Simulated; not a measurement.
# C4H6F2O: one molecule under many settings, part 2 of 2

Gaussian basis; the settings change from run to run.

## 7. B3LYP/6-31G

Options: high accuracy, the search for lower states set to light.

Contents of in.yaml:

```yaml
crystal:
  periodic: [false, false, false]
  atoms:
    - {symbol: F, position_ang: [-0.226722, -1.126191, 1.885975]}
    - {symbol: C, position_ang: [0.105699, -0.841421, 0.599587]}
    - {symbol: F, position_ang: [0.530240, -2.015743, 0.055095]}
    - {symbol: C, position_ang: [-1.063426, -0.250288, -0.172259]}
    - {symbol: C, position_ang: [-0.401890, 0.897583, -0.920066]}
    - {symbol: O, position_ang: [0.593891, 1.367155, -0.028507]}
    - {symbol: C, position_ang: [1.206533, 0.221935, 0.512479]}
    - {symbol: H, position_ang: [-1.536019, -0.997727, -0.808134]}
    - {symbol: H, position_ang: [-1.791608, 0.130441, 0.544786]}
    - {symbol: H, position_ang: [0.055317, 0.548365, -1.857162]}
    - {symbol: H, position_ang: [-1.073469, 1.725376, -1.144968]}
    - {symbol: H, position_ang: [2.001802, -0.155514, -0.143773]}
    - {symbol: H, position_ang: [1.619851, 0.461428, 1.491848]}
basis:
  gaussian: {orbitals: 6-31G}
hamiltonian: {xc: {name: B3LYP}}
accuracy: high
scf: {lower_state_search: light}
output: {forces: true}
```

Run with:

```sh
$ dft run in.yaml --threads 4 --pin off --events-out ev --progress --plain --max-ram 11315MiB
```

The program printed, shortened:

```text
Functional definition: B3LYP
  name "B3LYP"
  cite "Stephens, Devlin, Chabalowski & Frisch, J. Phys. Chem. 98, 11623 (1994) doi:10.1021/j100096a001"
  cite "Becke, Phys. Rev. A 38, 3098 (1988) doi:10.1103/PhysRevA.38.3098"
  cite "Lee, Yang & Parr, Phys. Rev. B 37, 785 (1988) doi:10.1103/PhysRevB.37.785"
  cite "Vosko, Wilk & Nusair, Can. J. Phys. 58, 1200 (1980) doi:10.1139/p80-159"
[...]
1971 factors; integrals over basis functions are off by at most 3.6e-9 eV
[...]
mean field -11722.88131561 eV, -430.8079422942 hartree, gradient 9.9e-8 eV, S^2 0.000000; 0 other end points of the search recorded, 0 dependent functions left out
[...]
reference -11722.88134872 eV, -430.8079435113 hartree; 28, 28 occupied and 47, 47 virtual orbitals, 1971 factors
Total energy: -11722.88134872 eV, -430.8079435113 hartree
[...]
Atom 3 at    -1.063426    -0.250288    -0.172259 Å, force    -0.399058    -0.175482     0.036789 eV/Å
Atom 4 at    -0.401890     0.897583    -0.920066 Å, force    -1.072261     0.134767    -1.327629 eV/Å
Atom 5 at     0.593891     1.367155    -0.028507 Å, force     0.389169     1.587015     0.352271 eV/Å
Atom 6 at     1.206533     0.221935     0.512479 Å, force     1.084906    -0.871205     0.741925 eV/Å
Atom 7 at    -1.536019    -0.997727    -0.808134 Å, force    -0.062516    -0.029913    -0.048850 eV/Å
Atom 8 at    -1.791608     0.130441     0.544786 Å, force    -0.086667     0.021144     0.038523 eV/Å
Atom 9 at     0.055317     0.548365    -1.857162 Å, force    -0.002206    -0.033057    -0.088669 eV/Å
Atom 10 at    -1.073469     1.725376    -1.144968 Å, force    -0.006680     0.023595    -0.036115 eV/Å
Atom 11 at     2.001802    -0.155514    -0.143773 Å, force     0.066760    -0.042996    -0.007034 eV/Å
Atom 12 at     1.619851     0.461428     1.491848 Å, force     0.027196     0.007519     0.012055 eV/Å
Dipole moment:    -0.175786     0.098693    -0.298247 e Å
```

Run time: 5.5 s. Hardware: 4 threads of Intel Xeon Platinum 8259CL at 2.50GHz, shared host; peak memory 0.3 GiB.

Largest force 2.258 eV/Å, dipole 1.73 D.

## 8. wPBEh/STO-3G

This run has charge +1, multiplicity 2, coordinates scaled by 0.96, finite nuclei.

Contents of in.yaml:

```yaml
crystal:
  periodic: [false, false, false]
  atoms:
    - {symbol: F, position_ang: [-0.217654, -1.081143, 1.810536]}
    - {symbol: C, position_ang: [0.101471, -0.807764, 0.575604]}
    - {symbol: F, position_ang: [0.509030, -1.935113, 0.052891]}
    - {symbol: C, position_ang: [-1.020889, -0.240277, -0.165369]}
    - {symbol: C, position_ang: [-0.385814, 0.861680, -0.883263]}
    - {symbol: O, position_ang: [0.570135, 1.312469, -0.027366]}
    - {symbol: C, position_ang: [1.158272, 0.213057, 0.491980]}
    - {symbol: H, position_ang: [-1.474578, -0.957818, -0.775809]}
    - {symbol: H, position_ang: [-1.719944, 0.125223, 0.522995]}
    - {symbol: H, position_ang: [0.053104, 0.526430, -1.782875]}
    - {symbol: H, position_ang: [-1.030530, 1.656361, -1.099169]}
    - {symbol: H, position_ang: [1.921730, -0.149293, -0.138023]}
    - {symbol: H, position_ang: [1.555057, 0.442970, 1.432174]}
basis:
  gaussian: {orbitals: STO-3G, nuclear_model: gaussian}
total_charge: 1
magnetization: {spin_polarized: true, initial_magnetization: 1}
hamiltonian: {xc: {name: wPBEh}}
```

The command is unchanged.

The program printed, shortened:

```text
Functional definition: wPBEh
  name "wPBEh"
  cite "Heyd, Scuseria & Ernzerhof, J. Chem. Phys. 118, 8207 (2003) doi:10.1063/1.1564060"
  cite "Krukau, Vydrov, Izmaylov & Scuseria, J. Chem. Phys. 125, 224106 (2006) doi:10.1063/1.2404663"
  cite "Heyd & Scuseria, J. Chem. Phys. 120, 7274 (2004) doi:10.1063/1.1668634"
  cite "Ernzerhof & Perdew, J. Chem. Phys. 109, 3313 (1998) doi:10.1063/1.476928"
  cite "Perdew, Burke & Ernzerhof, Phys. Rev. Lett. 77, 3865 (1996) doi:10.1103/PhysRevLett.77.3865"
  parent pbe
[...]
602 factors; integrals over basis functions are off by at most 3.7e-5 eV
88 factors; integrals over basis functions are off by at most 1.8e-7 eV
[...]
mean field -11549.07202963 eV, -424.4205688466 hartree, gradient 6.6e-5 eV, S^2 0.752360; 0 other end points of the search recorded, 0 dependent functions left out
reference -11549.07205197 eV, -424.4205696678 hartree; 28, 27 occupied and 13, 14 virtual orbitals, 602 factors
Total energy: -11549.07205197 eV, -424.4205696678 hartree
```

It took 2.2 s on 4 threads of Intel Xeon Platinum 8259CL at 2.50GHz, shared host.

⟨S²⟩ 0.752.

## 9. rPW86-PBE/6-31G*

Set apart from the defaults: atoms shaken by 0.03 Å, finite nuclei.

Contents of in.yaml:

```yaml
crystal:
  periodic: [false, false, false]
  atoms:
    - {symbol: F, position_ang: [-0.260549, -1.109410, 1.912917]}
    - {symbol: C, position_ang: [0.083964, -0.830410, 0.611502]}
    - {symbol: F, position_ang: [0.467392, -1.971142, 0.044239]}
    - {symbol: C, position_ang: [-1.012308, -0.252753, -0.171661]}
    - {symbol: C, position_ang: [-0.425039, 0.878533, -0.926902]}
    - {symbol: O, position_ang: [0.620939, 1.347874, -0.050342]}
    - {symbol: C, position_ang: [1.200109, 0.159387, 0.572992]}
    - {symbol: H, position_ang: [-1.510469, -1.030985, -0.797885]}
    - {symbol: H, position_ang: [-1.746275, 0.148827, 0.512847]}
    - {symbol: H, position_ang: [0.038165, 0.555596, -1.811333]}
    - {symbol: H, position_ang: [-1.090352, 1.683014, -1.083124]}
    - {symbol: H, position_ang: [2.024179, -0.181277, -0.122407]}
    - {symbol: H, position_ang: [1.589206, 0.439838, 1.510308]}
basis:
  gaussian: {orbitals: "6-31G*", nuclear_model: gaussian}
hamiltonian: {xc: {name: rPW86-PBE}}
output: {forces: true}
```

The command is unchanged.

The program printed, shortened:

```text
Functional definition: rPW86-PBE
  name "rPW86-PBE"
  cite "Murray, Lee & Langreth, J. Chem. Theory Comput. 5, 2754 (2009) doi:10.1021/ct900365q"
  cite "Perdew, Burke & Ernzerhof, Phys. Rev. Lett. 77, 3865 (1996) doi:10.1103/PhysRevLett.77.3865"
  parent pbe
[...]
1315 factors; their error is unknown
[...]
mean field -11747.30118201 eV, -431.7053558322 hartree, gradient 3.0e-5 eV, S^2 0.000000; 0 other end points of the search recorded, 0 dependent functions left out
[...]
reference -11747.30125254 eV, -431.7053584242 hartree; 28, 28 occupied and 89, 89 virtual orbitals, 1315 factors
Total energy: -11747.30125254 eV, -431.7053584242 hartree
Atom 0 at    -0.260549    -1.109410     1.912917 Å, force    -0.418791    -0.252559     0.779843 eV/Å
Atom 1 at     0.083964    -0.830410     0.611502 Å, force     0.439085     0.184123     0.978920 eV/Å
[...]
Atom 3 at    -1.012308    -0.252753    -0.171661 Å, force    -2.790745    -0.548590    -0.637139 eV/Å
Atom 4 at    -0.425039     0.878533    -0.926902 Å, force     1.270566     0.088788     1.255243 eV/Å
Atom 5 at     0.620939     1.347874    -0.050342 Å, force     0.295343     0.512532     0.822511 eV/Å
Atom 6 at     1.200109     0.159387     0.572992 Å, force     0.782026     1.359827    -2.773109 eV/Å
Atom 7 at    -1.510469    -1.030985    -0.797885 Å, force     0.186056     0.351293     0.296937 eV/Å
Atom 8 at    -1.746275     0.148827     0.512847 Å, force    -0.552382     0.121405     0.466438 eV/Å
Atom 9 at     0.038165     0.555596    -1.811333 Å, force     0.578641    -0.532735    -2.047218 eV/Å
Atom 10 at    -1.090352     1.683014    -1.083124 Å, force    -0.906926     1.170176    -0.459162 eV/Å
Atom 11 at     2.024179    -0.181277    -0.122407 Å, force    -0.408975    -0.189581     0.703702 eV/Å
Atom 12 at     1.589206     0.439838     1.510308 Å, force     0.589758     0.343483     1.464659 eV/Å
Dipole moment:    -0.144685     0.028853    -0.218525 e Å
```

It took 3.5 s on 4 threads of Intel Xeon Platinum 8259CL at 2.50GHz, shared host.

Largest force 3.186 eV/Å, dipole 1.27 D.

## 10. HF/aug-pcseg-2

Set apart from the defaults: charge +1, multiplicity 2.

Contents of in.yaml:

```yaml
crystal:
  periodic: [false, false, false]
  atoms:
    - {symbol: F, position_ang: [-0.226722, -1.126191, 1.885975]}
    - {symbol: C, position_ang: [0.105699, -0.841421, 0.599587]}
    - {symbol: F, position_ang: [0.530240, -2.015743, 0.055095]}
    - {symbol: C, position_ang: [-1.063426, -0.250288, -0.172259]}
    - {symbol: C, position_ang: [-0.401890, 0.897583, -0.920066]}
    - {symbol: O, position_ang: [0.593891, 1.367155, -0.028507]}
    - {symbol: C, position_ang: [1.206533, 0.221935, 0.512479]}
    - {symbol: H, position_ang: [-1.536019, -0.997727, -0.808134]}
    - {symbol: H, position_ang: [-1.791608, 0.130441, 0.544786]}
    - {symbol: H, position_ang: [0.055317, 0.548365, -1.857162]}
    - {symbol: H, position_ang: [-1.073469, 1.725376, -1.144968]}
    - {symbol: H, position_ang: [2.001802, -0.155514, -0.143773]}
    - {symbol: H, position_ang: [1.619851, 0.461428, 1.491848]}
basis:
  gaussian: {orbitals: aug-pcseg-2}
total_charge: 1
magnetization: {spin_polarized: true, initial_magnetization: 1}
hamiltonian: {xc: {name: HF}}
```

The command is unchanged.

The program printed:

```text
Functional definition: HF
  name "HF"
  cite "Fock, Z. Phys. 61, 126 (1930) doi:10.1007/BF01340294"
  parent pbe
  exchange = exact_x
  correlation = 0
2162 factors; their error is unknown
mean field evaluation 1: about -11652.9163 eV, gradient 3.7e1 eV
mean field evaluation 2: about -11658.1861 eV, gradient 2.0e1 eV
mean field evaluation 4: about -11659.9588 eV, gradient 3.3e0 eV
mean field evaluation 8: about -11660.2530 eV, gradient 3.6e-1 eV
mean field evaluation 16: about -11660.4571 eV, gradient 8.8e-2 eV
mean field evaluation 32: about -11658.3265 eV, gradient 1.1e0 eV
mean field -11660.45714227 eV, -428.5138962367 hartree, gradient 3.4e-5 eV, S^2 0.764047; 0 other end points of the search recorded, 0 dependent functions left out
reference -11660.45714227 eV, -428.5138962367 hartree; 28, 27 occupied and 432, 433 virtual orbitals, 2162 factors
Total energy: -11660.45714227 eV, -428.5138962367 hartree
```

Wall time 67 s (4 threads of Intel Xeon Platinum 8259CL at 2.50GHz, shared host); peak memory 3.5 GiB.

⟨S²⟩ 0.764.

## 11. The runs in one table

| level | charge | multiplicity | geometry | functions | energy (eV) | time |
| --- | --- | --- | --- | --- | --- | --- |
| PBEsol/pcseg-2 | 0 | 1 | shaken | 294 | -11677.329 | 3.2 s |
| wB97X-V/ANO-RCC-VTZP | 0 | 1 | shaken | 294 | -11735.769 | 3 min |
| B2PLYP/def2-TZVP | 0 | 1 | relaxed | 253 | -11723.017 | 23 s |
| wB97X/ANO-RCC-VTZP | 0 | 1 | relaxed | 294 | -11736.939 | 3 min |
| LC-wPBE/6-31G* | 0 | 1 | shaken | 117 | -11708.844 | 3.8 s |
| B3LYP/6-31G | 0 | 1 | relaxed | 75 | -11722.881 | 5.5 s |
| wPBEh/STO-3G | 1 | 2 | scaled | 41 | -11549.072 | 2.2 s |
| rPW86-PBE/6-31G* | 0 | 1 | shaken | 117 | -11747.301 | 3.5 s |
| HF/aug-pcseg-2 | 1 | 2 | relaxed | 460 | -11660.457 | 67 s |

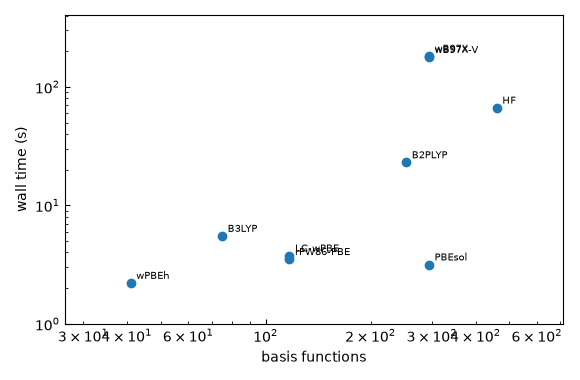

Wall time against the number of basis functions (shared host).

## 12. Results

This closing draws on all 2 parts.

| quantity | value |
| --- | --- |
| runs | 9 |
| quickest | wPBEh/STO-3G, 2.2 s |
| slowest | wB97X/ANO-RCC-VTZP, 3 min |
| spread of total energies, same state and geometry | 14.1 eV |
| dipole, same state and geometry | 1.63 to 1.73 D |

In words: wB97X/ANO-RCC-VTZP took 83 times as long as wPBEh/STO-3G. The jobs differ in tasks and options as well as level. The totals spread over 14 eV; they can't be compared across methods or bases. At the PBE0-D4/def2-TZVP geometry and in the same state, the sound runs without point charges leave forces up to 2.26 eV/Å (B3LYP/6-31G), against 3.2 eV/Å where the atoms were moved.
